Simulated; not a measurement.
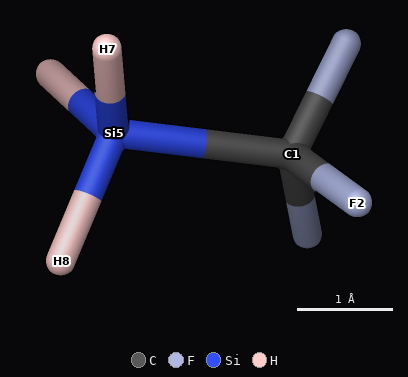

Figure 1. The input geometry (stick view, seen at a tilt; atoms are numbered from 1 in the order of the input). Bond lengths as drawn: C–F 1.34 Å, C–Si 1.93 Å and H–Si 1.49 Å.

CH₃F₃Si: single-point calculation

CH₃F₃Si, computed with RHF-MP2, frozen core/def2-TZVP.

The geometry comes from this level: PBE0-D4/def2-SVP.

Input file:
```yaml
crystal:
  periodic: [false, false, false]
  atoms:
    - {symbol: C, position_ang: [0.002382, -0.003059, 0.950725]}
    - {symbol: F, position_ang: [-1.238745, 0.099363, 1.447847]}
    - {symbol: F, position_ang: [0.714675, 1.019575, 1.445663]}
    - {symbol: F, position_ang: [0.534846, -1.132193, 1.440017]}
    - {symbol: Si, position_ang: [-0.002435, 0.002958, -0.982152]}
    - {symbol: H, position_ang: [1.413396, -0.051342, -1.437817]}
    - {symbol: H, position_ang: [-0.663735, 1.259485, -1.428187]}
    - {symbol: H, position_ang: [-0.760384, -1.194787, -1.436097]}
basis:
  gaussian: {orbitals: def2-TZVP, initial_orbitals: start.molden}
correlation: {method: mp2}
scf: {omitted_lower_state_checks: [starts]}
output: {orbitals: {seedname: orbitals}}
```

Hardware: 2 threads of AMD EPYC, 149 GiB of memory available, shared host.

Launch command:
```bash
dft run in.yaml --threads 2 --pin off --events-out ev --progress --plain --max-ram 4352MiB
```

Log:
```
Functional definition: HF
  name "HF"
  cite "Fock, Z. Phys. 61, 126 (1930) doi:10.1007/BF01340294"
  parent pbe
  exchange = exact_x
  correlation = 0
these checks for a lower state are left out or cut short: starts
1202 factors; integrals over basis functions are off by at most 1.0e-3 eV
mean field evaluation 1: about -17060.7795 eV, gradient 3.3e1 eV
mean field evaluation 2: about -17061.7861 eV, gradient 1.2e0 eV
mean field evaluation 4: about -17062.0442 eV, gradient 9.1e-3 eV
mean field evaluation 8: about -17062.0442 eV, gradient 2.2e-6 eV
mean field -17062.04420572 eV, -627.0185594912 hartree, gradient 3.3e-6 eV, S^2 0.000000; 0 other end points of the search recorded, 0 dependent functions left out
9 core orbitals not correlated: weight in the atoms' cores, before any rotation towards them, 1.000 or more for the frozen orbitals, at most 0.000 for the correlated occupied ones
reference -17062.04420572 eV, -627.0185594912 hartree; 16, 16 occupied and 154, 154 virtual orbitals, 1202 factors
second order -27.70706192 eV of doubles, -0.00000000 eV of singles
Total energy: -17089.75126764 eV, -628.0367752362 hartree
Checks for a lower state left out: starts
```

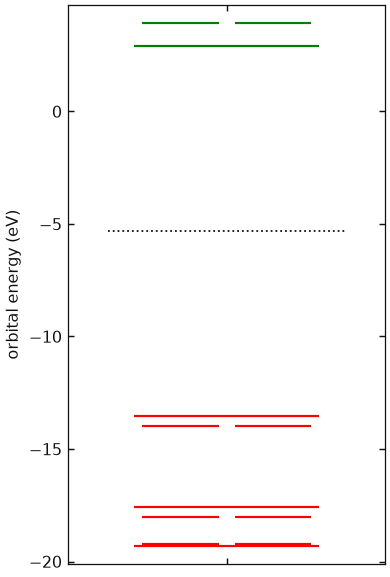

Figure 2. Orbital energies near the frontier; the dotted line parts filled from empty levels, and levels within 0.02 eV of each other stand side by side. Highest filled −13.54 eV, lowest empty 2.91 eV, 16.45 eV apart.

Summary:

- outcome: converged
- total energy: −17089.7513 eV
- mean-field energy: −17062.0442 eV
- SCF solution under orbital rotations: stable
- HOMO: −13.54 eV
- LUMO: 2.91 eV
- wall time: 1.3 s (CPU time 2.3 s)
- peak memory: 0.35 GiB
